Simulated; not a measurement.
# C₆H₁₈IN₃Zr: a spread of methods and bases

Aim: run C₆H₁₈IN₃Zr under a spread of inputs, and see what each costs and gives.

Computed with an electronic-structure code, Gaussian basis. Level: the settings change from run to run.

## (1) The molecule

An earlier PBE0-D4 in a triple-zeta def2 set relaxation fixed the geometry. Zr, I take a core potential in def2 sets; no spin-orbit term is included.

SMILES `C[N](C)[Zr]([I])([N](C)C)[N](C)C`, 29 atoms, charge 0, spin multiplicity 1.

Atoms are counted from 1 here; the program's logs count them from 0.

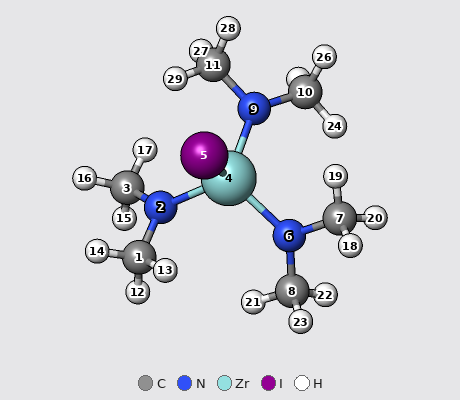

The structure; carbon grey, nitrogen blue, zirconium light teal, iodine purple, hydrogen white; atoms are numbered from 1 in the order of the file.

Geometry (Å):

```xyz
29

C    -2.6458   -0.9346    0.8429
N    -1.2462   -1.2561    0.6827
C    -0.8399   -2.4128    1.4331
Zr   -0.3130   -0.0429   -0.6328
I    -1.5505   -0.2135   -3.1371
N    -0.3967    1.8537    0.0522
C     0.2394    2.7979   -0.8375
C    -1.0151    2.4747    1.1916
N     1.6211   -0.6003   -0.7790
C     2.8719    0.0767   -0.5703
C     1.7774   -1.9485   -1.2750
H    -2.8937   -0.6942    1.8867
H    -2.9222   -0.0618    0.2344
H    -3.2949   -1.7599    0.5199
H    -0.9983   -2.2685    2.5115
H    -1.4066   -3.3076    1.1373
H     0.2215   -2.6166    1.2780
H    -0.4750    3.5330   -1.2327
H     0.6769    2.2873   -1.7072
H     1.0522    3.3459   -0.3397
H    -1.4843    1.7232    1.8297
H    -0.2795    3.0187    1.8014
H    -1.7871    3.1976    0.8903
H     2.7020    1.0904   -0.2018
H     3.4945   -0.4477    0.1688
H     3.4561    0.1441   -1.4995
H     2.3258   -2.5848   -0.5656
H     2.3098   -1.9719   -2.2356
H     0.8000   -2.4215   -1.4468
```

## (2) CAM-B3LYP/STO-3G

Options: D3(BJ) dispersion.

in.yaml reads:

```yaml
crystal:
  periodic: [false, false, false]
  atoms:
    - {symbol: C, position_ang: [-2.645751, -0.934621, 0.842898]}
    - {symbol: N, position_ang: [-1.246163, -1.256054, 0.682740]}
    - {symbol: C, position_ang: [-0.839882, -2.412793, 1.433125]}
    - {symbol: Zr, position_ang: [-0.312976, -0.042883, -0.632801]}
    - {symbol: I, position_ang: [-1.550501, -0.213514, -3.137108]}
    - {symbol: N, position_ang: [-0.396715, 1.853675, 0.052207]}
    - {symbol: C, position_ang: [0.239372, 2.797942, -0.837487]}
    - {symbol: C, position_ang: [-1.015061, 2.474739, 1.191608]}
    - {symbol: N, position_ang: [1.621100, -0.600279, -0.778998]}
    - {symbol: C, position_ang: [2.871907, 0.076654, -0.570301]}
    - {symbol: C, position_ang: [1.777428, -1.948468, -1.274982]}
    - {symbol: H, position_ang: [-2.893663, -0.694241, 1.886724]}
    - {symbol: H, position_ang: [-2.922225, -0.061778, 0.234403]}
    - {symbol: H, position_ang: [-3.294899, -1.759945, 0.519929]}
    - {symbol: H, position_ang: [-0.998325, -2.268476, 2.511458]}
    - {symbol: H, position_ang: [-1.406591, -3.307603, 1.137342]}
    - {symbol: H, position_ang: [0.221514, -2.616647, 1.278002]}
    - {symbol: H, position_ang: [-0.475025, 3.533007, -1.232692]}
    - {symbol: H, position_ang: [0.676913, 2.287287, -1.707206]}
    - {symbol: H, position_ang: [1.052247, 3.345936, -0.339697]}
    - {symbol: H, position_ang: [-1.484349, 1.723205, 1.829744]}
    - {symbol: H, position_ang: [-0.279460, 3.018699, 1.801394]}
    - {symbol: H, position_ang: [-1.787081, 3.197613, 0.890334]}
    - {symbol: H, position_ang: [2.702037, 1.090391, -0.201841]}
    - {symbol: H, position_ang: [3.494470, -0.447721, 0.168773]}
    - {symbol: H, position_ang: [3.456133, 0.144120, -1.499515]}
    - {symbol: H, position_ang: [2.325775, -2.584822, -0.565601]}
    - {symbol: H, position_ang: [2.309801, -1.971930, -2.235633]}
    - {symbol: H, position_ang: [0.799980, -2.421505, -1.446809]}
basis:
  gaussian: {orbitals: STO-3G}
hamiltonian: {xc: {name: CAM-B3LYP}, dispersion: d3bj}
output: {forces: true}
```

Started as:

```console
> dft run in.yaml --threads 11 --pin off --events-out ev --progress --plain --max-ram 174080MiB --backend cpu
```

The program printed (excerpt; [...] marks lines left out):

```text
Functional definition: CAM-B3LYP
  name "CAM-B3LYP"
  cite "Yanai, Tew & Handy, Chem. Phys. Lett. 393, 51 (2004) doi:10.1016/j.cplett.2004.06.011"
  cite "Iikura, Tsuneda, Yanai & Hirao, J. Chem. Phys. 115, 3540 (2001) doi:10.1063/1.1383587"
  cite "Becke, Phys. Rev. A 38, 3098 (1988) doi:10.1103/PhysRevA.38.3098"
  cite "Lee, Yang & Parr, Phys. Rev. B 37, 785 (1988) doi:10.1103/PhysRevB.37.785"
  cite "Vosko, Wilk & Nusair, Can. J. Phys. 58, 1200 (1980) doi:10.1139/p80-159"
[...]
  # Exact exchange under (alpha + beta erf(omega r))/r, Becke's under what is left of 1/r.
[...]
1518 factors; integrals over basis functions are off by at most 5.8e-5 eV
481 factors; integrals over basis functions are off by at most 2.4e-6 eV
[...]
mean field -292707.36418490 eV, -10756.7972296178 hartree, gradient 1.9e-5 eV, S^2 0.000000; 0 other end points of the search recorded, 0 dependent functions left out
[...]
reference -292707.36434337 eV, -10756.7972354415 hartree; 84, 84 occupied and 33, 33 virtual orbitals, 1518 factors
Total energy: -292708.20916451 eV, -10756.8282820455 hartree
Atom 0 at    -2.645751    -0.934621     0.842898 Å, force    -1.691984     0.333478     0.244165 eV/Å
Atom 1 at    -1.246163    -1.256054     0.682740 Å, force     1.475324     1.357536    -1.535281 eV/Å
Atom 2 at    -0.839882    -2.412793     1.433125 Å, force     0.348142    -1.419373     1.020337 eV/Å
[...]
Atom 13 at    -3.294899    -1.759945     0.519929 Å, force    -0.215049    -0.254482    -0.019662 eV/Å
Atom 14 at    -0.998325    -2.268476     2.511458 Å, force    -0.047839     0.003903     0.290869 eV/Å
Atom 15 at    -1.406591    -3.307603     1.137342 Å, force    -0.132695    -0.251772    -0.054207 eV/Å
Atom 16 at     0.221514    -2.616647     1.278002 Å, force     0.323977    -0.025673    -0.095808 eV/Å
Atom 17 at    -0.475025     3.533007    -1.232692 Å, force    -0.173384     0.275422    -0.075094 eV/Å
Atom 18 at     0.676913     2.287287    -1.707206 Å, force     0.089061    -0.242128    -0.151972 eV/Å
Atom 19 at     1.052247     3.345936    -0.339697 Å, force     0.193739     0.198112     0.113227 eV/Å
Atom 20 at    -1.484349     1.723205     1.829744 Å, force    -0.139139    -0.268763     0.149299 eV/Å
Atom 21 at    -0.279460     3.018699     1.801394 Å, force     0.169160     0.167542     0.170846 eV/Å
Atom 22 at    -1.787081     3.197613     0.890334 Å, force    -0.206722     0.196919    -0.047688 eV/Å
Atom 23 at     2.702037     1.090391    -0.201841 Å, force    -0.109764     0.303722     0.095596 eV/Å
Atom 24 at     3.494470    -0.447721     0.168773 Å, force     0.194619    -0.127750     0.179549 eV/Å
Atom 25 at     3.456133     0.144120    -1.499515 Å, force     0.178249     0.032575    -0.226234 eV/Å
Atom 26 at     2.325775    -2.584822    -0.565601 Å, force     0.183501    -0.186993     0.145261 eV/Å
Atom 27 at     2.309801    -1.971930    -2.235633 Å, force     0.219634    -0.043594    -0.248525 eV/Å
Atom 28 at     0.799980    -2.421505    -1.446809 Å, force    -0.298074    -0.014770     0.024349 eV/Å
Dipole moment:     0.370297     0.050934     0.749052 e Å
```

Wall time 2.8 s (11 threads of AMD EPYC 7R13, shared host); peak memory 0.76 GiB.

Largest force 2.525 eV/Å, dipole 4.02 D.

## (3) PBE0-DH/def2-TZVP

Set apart from the defaults: a grid of angular degree 47, relativity set to scalar.

Edit in.yaml of step 2 so:

```diff
@@ -33,4 +33,3 @@
 basis:
-  gaussian: {orbitals: STO-3G}
-hamiltonian: {xc: {name: CAM-B3LYP}, dispersion: d3bj}
-output: {forces: true}
+  gaussian: {orbitals: def2-TZVP, final_grid: {core_spheres: 20, valence_spheres: 16, degree: 47}}
+hamiltonian: {xc: {name: PBE0-DH}, pseudopotentials: {relativity: scalar}}
```

Started as:

```console
> dft run in.yaml --threads 11 --pin off --events-out ev --progress --plain --max-ram 174080MiB --backend cuda --devices 0, --max-vram 75GiB
```

The program printed (excerpt; [...] marks lines left out):

```text
Functional definition: PBE0-DH
  name "PBE0-DH"
  cite "Brémond & Adamo, J. Chem. Phys. 135, 024106 (2011) doi:10.1063/1.3604569"
  cite "Perdew, Burke & Ernzerhof, Phys. Rev. Lett. 77, 3865 (1996) doi:10.1103/PhysRevLett.77.3865"
[...]
3525 factors; integrals over basis functions are off by at most 1.2e-3 eV
[...]
mean field -20355.34060046 eV, -748.0449697214 hartree, gradient 3.8e-6 eV, S^2 0.000000; 0 other end points of the search recorded, 0 dependent functions left out
13 core orbitals not correlated: weight in the atoms' cores, before any rotation towards them, 1.000 or more for the frozen orbitals, at most 0.000 for the correlated occupied ones
reference -20355.34063521 eV, -748.0449709986 hartree; 43, 43 occupied and 421, 421 virtual orbitals, 3525 factors
second order -82.43844632 eV of doubles, -0.00000000 eV of singles
Total energy: -20365.64544100 eV, -748.4236656266 hartree
Relativity: scalar
```

It took 4.6 s on 1 × H100 with 11 threads of AMD EPYC 7R13, shared host; peak host memory 2.9 GiB.

## (4) BLYP/def2-mTZVPP

Set apart from the defaults: unrestricted orbitals, finite nuclei, D3(BJ) dispersion.

Edit in.yaml of step 3 so:

```diff
@@ -33,3 +33,4 @@
 basis:
-  gaussian: {orbitals: def2-TZVP, final_grid: {core_spheres: 20, valence_spheres: 16, degree: 47}}
-hamiltonian: {xc: {name: PBE0-DH}, pseudopotentials: {relativity: scalar}}
+  gaussian: {orbitals: def2-mTZVPP, nuclear_model: gaussian}
+magnetization: {spin_polarized: true, initial_magnetization: 0}
+hamiltonian: {xc: {name: BLYP}, dispersion: d3bj}
```

Same command.

The program printed:

```text
Functional definition: BLYP
  name "BLYP"
  cite "Becke, Phys. Rev. A 38, 3098 (1988) doi:10.1103/PhysRevA.38.3098"
  cite "Lee, Yang & Parr, Phys. Rev. B 37, 785 (1988) doi:10.1103/PhysRevB.37.785"
  parameter beta = 0.0042
  parameter a = 0.04918
  parameter b = 0.132
  parameter c = 0.2533
  parameter d = 0.349
  exchange = b88_x(beta = beta)
  correlation = lyp_c(a = a, b = b, c = c, d = d)
3244 factors; their error is unknown
mean field evaluation 1: about -20318.1070 eV, gradient 1.0e2 eV
mean field evaluation 2: about -19972.9668 eV, gradient 2.6e2 eV
mean field evaluation 4: about -20351.9488 eV, gradient 5.2e1 eV
mean field evaluation 8: about -20364.7863 eV, gradient 5.7e-1 eV
mean field evaluation 16: about -20364.7061 eV, gradient 7.9e-3 eV
mean field -20364.70605910 eV, -748.3891439786 hartree, gradient 3.1e-5 eV, S^2 0.000000; 0 other end points of the search recorded, 0 dependent functions left out
reference -20364.70662194 eV, -748.3891646623 hartree; 56, 56 occupied and 289, 289 virtual orbitals, 3244 factors
Total energy: -20366.63022613 eV, -748.4598558126 hartree
```

Wall time 2.5 s (1 × H100 with 11 threads of AMD EPYC 7R13, shared host); peak host memory 1.1 GiB.

⟨S²⟩ 0.000.

## (5) wB97M-V/ANO-RCC-VTZP

Edit in.yaml of step 4 so:

```diff
@@ -33,4 +33,4 @@
 basis:
-  gaussian: {orbitals: def2-mTZVPP, nuclear_model: gaussian}
-magnetization: {spin_polarized: true, initial_magnetization: 0}
-hamiltonian: {xc: {name: BLYP}, dispersion: d3bj}
+  gaussian: {orbitals: ANO-RCC-VTZP}
+hamiltonian: {xc: {name: wB97M-V}}
+output: {forces: true}
```

Launched as before.

The program printed (excerpt; [...] marks lines left out):

```text
Functional definition: wB97M-V
  name "wB97M-V"
  cite "Mardirossian & Head-Gordon, J. Chem. Phys. 144, 214110 (2016) doi:10.1063/1.4952647"
  cite "Becke, J. Chem. Phys. 107, 8554 (1997) doi:10.1063/1.475007"
  cite "Vydrov & Van Voorhis, J. Chem. Phys. 133, 244103 (2010) doi:10.1063/1.3521275"
  # Of w^i u^j: cxij and so on, Table III.
[...]
  gx(w, u) = 1 - cx + cx01*u + cx10*w
  gss(w, u) = css00 + css04*u^4 + css10*w + css20*w^2 + css43*w^4*u^3
  gos(w, u) = cos00 + cos10*w + (cos20 + cos21*u)*w^2 + (cos60 + cos61*u)*w^6
[...]
      + integral(e_c_pw_mod_opposite_spin*gos(b97_w_opposite, b97_u_opposite)) + vv10(b, c)
4474 factors; their error is unknown
1116 factors; integrals over basis functions are off by at most 5.3e-6 eV
[...]
Atom 19 at     1.052247     3.345936    -0.339697 Å, force    -0.072835    -0.053907    -0.046352 eV/Å
Atom 20 at    -1.484349     1.723205     1.829744 Å, force     0.034865     0.057654    -0.050693 eV/Å
Atom 21 at    -0.279460     3.018699     1.801394 Å, force    -0.067344    -0.052996    -0.056498 eV/Å
Atom 22 at    -1.787081     3.197613     0.890334 Å, force     0.071365    -0.071216     0.021612 eV/Å
Atom 23 at     2.702037     1.090391    -0.201841 Å, force     0.012188    -0.078758    -0.029753 eV/Å
Atom 24 at     3.494470    -0.447721     0.168773 Å, force    -0.059848     0.049028    -0.066651 eV/Å
Atom 25 at     3.456133     0.144120    -1.499515 Å, force    -0.060004    -0.006300     0.083234 eV/Å
Atom 26 at     2.325775    -2.584822    -0.565601 Å, force    -0.053426     0.059029    -0.063179 eV/Å
Atom 27 at     2.309801    -1.971930    -2.235633 Å, force    -0.051253     0.005813     0.087176 eV/Å
Atom 28 at     0.799980    -2.421505    -1.446809 Å, force     0.052684     0.025597     0.015549 eV/Å
Dipole moment:     0.375663     0.051635     0.759764 e Å
```

Run time: 23 s. Hardware: 1 × H100 with 11 threads of AMD EPYC 7R13, shared host; peak host memory 3.5 GiB.

Largest force 0.391 eV/Å, dipole 4.08 D.

## (6) PBE0-DH/def2-TZVPP

Options: unrestricted orbitals.

Edit in.yaml of step 5 so:

```diff
@@ -33,4 +33,4 @@
 basis:
-  gaussian: {orbitals: ANO-RCC-VTZP}
-hamiltonian: {xc: {name: wB97M-V}}
-output: {forces: true}
+  gaussian: {orbitals: def2-TZVPP}
+magnetization: {spin_polarized: true, initial_magnetization: 0}
+hamiltonian: {xc: {name: PBE0-DH}}
```

Same command.

The program printed (excerpt; [...] marks lines left out):

```text
Functional definition: PBE0-DH
  name "PBE0-DH"
  cite "Brémond & Adamo, J. Chem. Phys. 135, 024106 (2011) doi:10.1063/1.3604569"
  cite "Perdew, Burke & Ernzerhof, Phys. Rev. Lett. 77, 3865 (1996) doi:10.1103/PhysRevLett.77.3865"
[...]
3942 factors; integrals over basis functions are off by at most 1.0e-3 eV
[...]
mean field -20351.05062254 eV, -747.8873159406 hartree, gradient 2.8e-6 eV, S^2 0.000000; 0 other end points of the search recorded, 0 dependent functions left out
13 core orbitals not correlated: weight in the atoms' cores, before any rotation towards them, 1.000 or more for the frozen orbitals, at most 0.000 for the correlated occupied ones
reference -20351.05065946 eV, -747.8873172975 hartree; 43, 43 occupied and 581, 581 virtual orbitals, 3942 factors
second order -85.12693348 eV of doubles, -0.00000000 eV of singles
Total energy: -20361.69152614 eV, -748.2783619356 hartree
```

Wall time 5.5 s (1 × H100 with 11 threads of AMD EPYC 7R13, shared host); peak host memory 4.5 GiB.

⟨S²⟩ 0.000.

## (7) revPBE/STO-3G

Set apart from the defaults: D3(BJ) with three-body dispersion, high accuracy.

Edit in.yaml of step 6 so:

```diff
@@ -33,4 +33,5 @@
 basis:
-  gaussian: {orbitals: def2-TZVPP}
-magnetization: {spin_polarized: true, initial_magnetization: 0}
-hamiltonian: {xc: {name: PBE0-DH}}
+  gaussian: {orbitals: STO-3G}
+hamiltonian: {xc: {name: revPBE}, dispersion: d3bjatm}
+accuracy: high
+output: {forces: true}
```

Started as:

```console
> dft run in.yaml --threads 11 --pin off --events-out ev --progress --plain --max-ram 174080MiB --backend cpu
```

The program printed (excerpt; [...] marks lines left out):

```text
Functional definition: revPBE
  name "revPBE"
  cite "Zhang & Yang, Phys. Rev. Lett. 80, 890 (1998) doi:10.1103/PhysRevLett.80.890"
  cite "Perdew, Burke & Ernzerhof, Phys. Rev. Lett. 77, 3865 (1996) doi:10.1103/PhysRevLett.77.3865"
[...]
2562 factors; integrals over basis functions are off by at most 4.4e-8 eV
[...]
mean field -292684.65899294 eV, -10755.9628292031 hartree, gradient 6.0e-8 eV, S^2 0.000000; 0 other end points of the search recorded, 0 dependent functions left out
[...]
reference -292684.65899834 eV, -10755.9628294018 hartree; 84, 84 occupied and 33, 33 virtual orbitals, 2562 factors
Total energy: -292686.73375349 eV, -10756.0390752473 hartree
Atom 0 at    -2.645751    -0.934621     0.842898 Å, force    -1.572837     0.323458     0.200910 eV/Å
Atom 1 at    -1.246163    -1.256054     0.682740 Å, force     1.540521     1.335718    -1.428491 eV/Å
[...]
Atom 19 at     1.052247     3.345936    -0.339697 Å, force     0.530958     0.435753     0.299172 eV/Å
Atom 20 at    -1.484349     1.723205     1.829744 Å, force    -0.310365    -0.548702     0.386672 eV/Å
Atom 21 at    -0.279460     3.018699     1.801394 Å, force     0.452111     0.402785     0.432867 eV/Å
Atom 22 at    -1.787081     3.197613     0.890334 Å, force    -0.526770     0.506801    -0.139424 eV/Å
Atom 23 at     2.702037     1.090391    -0.201841 Å, force    -0.173792     0.678469     0.234952 eV/Å
Atom 24 at     3.494470    -0.447721     0.168773 Å, force     0.470150    -0.329612     0.475162 eV/Å
Atom 25 at     3.456133     0.144120    -1.499515 Å, force     0.446700     0.070964    -0.591340 eV/Å
Atom 26 at     2.325775    -2.584822    -0.565601 Å, force     0.408234    -0.465604     0.422135 eV/Å
Atom 27 at     2.309801    -1.971930    -2.235633 Å, force     0.432818    -0.080549    -0.644435 eV/Å
Atom 28 at     0.799980    -2.421505    -1.446809 Å, force    -0.660784    -0.177135    -0.039189 eV/Å
Dipole moment:     0.355392     0.048876     0.718805 e Å
```

It took 5 s on 11 threads of AMD EPYC 7R13, shared host; peak memory 0.49 GiB.

Largest force 2.490 eV/Å, dipole 3.86 D.

## (8) wB97X-V/STO-3G

Set apart from the defaults: unrestricted orbitals, atoms shaken by 0.15 Å.

in.yaml reads:

```yaml
crystal:
  periodic: [false, false, false]
  atoms:
    - {symbol: C, position_ang: [-2.703060, -0.889587, 0.840417]}
    - {symbol: N, position_ang: [-1.130569, -1.320793, 0.784225]}
    - {symbol: C, position_ang: [-0.795305, -2.396404, 1.303851]}
    - {symbol: Zr, position_ang: [-0.349594, 0.103146, -0.488925]}
    - {symbol: I, position_ang: [-1.755796, -0.237601, -2.960118]}
    - {symbol: N, position_ang: [-0.295502, 2.078175, 0.163560]}
    - {symbol: C, position_ang: [0.526306, 2.676323, -0.691930]}
    - {symbol: C, position_ang: [-1.010765, 2.245023, 1.338915]}
    - {symbol: N, position_ang: [1.646159, -0.612550, -0.808533]}
    - {symbol: C, position_ang: [2.586015, 0.310423, -0.700318]}
    - {symbol: C, position_ang: [1.627598, -1.972503, -1.397733]}
    - {symbol: H, position_ang: [-2.902710, -0.642456, 1.657733]}
    - {symbol: H, position_ang: [-3.078167, 0.191586, 0.065966]}
    - {symbol: H, position_ang: [-3.328337, -1.551640, 0.276440]}
    - {symbol: H, position_ang: [-0.965907, -2.055629, 2.520438]}
    - {symbol: H, position_ang: [-1.708023, -3.156950, 1.046864]}
    - {symbol: H, position_ang: [0.427477, -2.579989, 1.147856]}
    - {symbol: H, position_ang: [-0.563342, 3.612696, -1.285711]}
    - {symbol: H, position_ang: [0.700983, 2.250241, -1.837199]}
    - {symbol: H, position_ang: [1.087659, 3.280452, -0.319959]}
    - {symbol: H, position_ang: [-1.585002, 1.519842, 1.700359]}
    - {symbol: H, position_ang: [-0.427114, 2.995995, 1.771820]}
    - {symbol: H, position_ang: [-1.696473, 3.181107, 1.019680]}
    - {symbol: H, position_ang: [2.673668, 1.367612, -0.155726]}
    - {symbol: H, position_ang: [3.617808, -0.684909, 0.085505]}
    - {symbol: H, position_ang: [3.499124, 0.307370, -1.560752]}
    - {symbol: H, position_ang: [2.329001, -2.723216, -0.619214]}
    - {symbol: H, position_ang: [2.332383, -1.795336, -2.146138]}
    - {symbol: H, position_ang: [0.901518, -2.549220, -1.435276]}
basis:
  gaussian: {orbitals: STO-3G}
magnetization: {spin_polarized: true, initial_magnetization: 0}
hamiltonian: {xc: {name: wB97X-V}}
```

Launched as before.

The program printed (excerpt; [...] marks lines left out):

```text
Functional definition: wB97X-V
  name "wB97X-V"
  cite "Mardirossian & Head-Gordon, Phys. Chem. Chem. Phys. 16, 9904 (2014) doi:10.1039/C3CP54374A"
  cite "Becke, J. Chem. Phys. 107, 8554 (1997) doi:10.1063/1.475007"
  cite "Vydrov & Van Voorhis, J. Chem. Phys. 133, 244103 (2010) doi:10.1063/1.3521275"
[...]
      + integral(e_c_pw_opposite_spin*poly(b97_u_opposite, cos0, cos1)) + vv10(b, c)
1529 factors; integrals over basis functions are off by at most 5.1e-5 eV
476 factors; integrals over basis functions are off by at most 2.2e-6 eV
[...]
mean field -292667.33653374 eV, -10755.3262405691 hartree, gradient 6.0e-5 eV, S^2 0.000000; 1 other end points of the search recorded, 0 dependent functions left out
reference -292667.33653170 eV, -10755.3262404943 hartree; 84, 84 occupied and 33, 33 virtual orbitals, 1529 factors
Total energy: -292667.33653170 eV, -10755.3262404943 hartree
```

Run time: 8.5 s. Hardware: 11 threads of AMD EPYC 7R13, shared host; peak memory 1.6 GiB.

⟨S²⟩ 0.000.

[end of part 1 of 2]
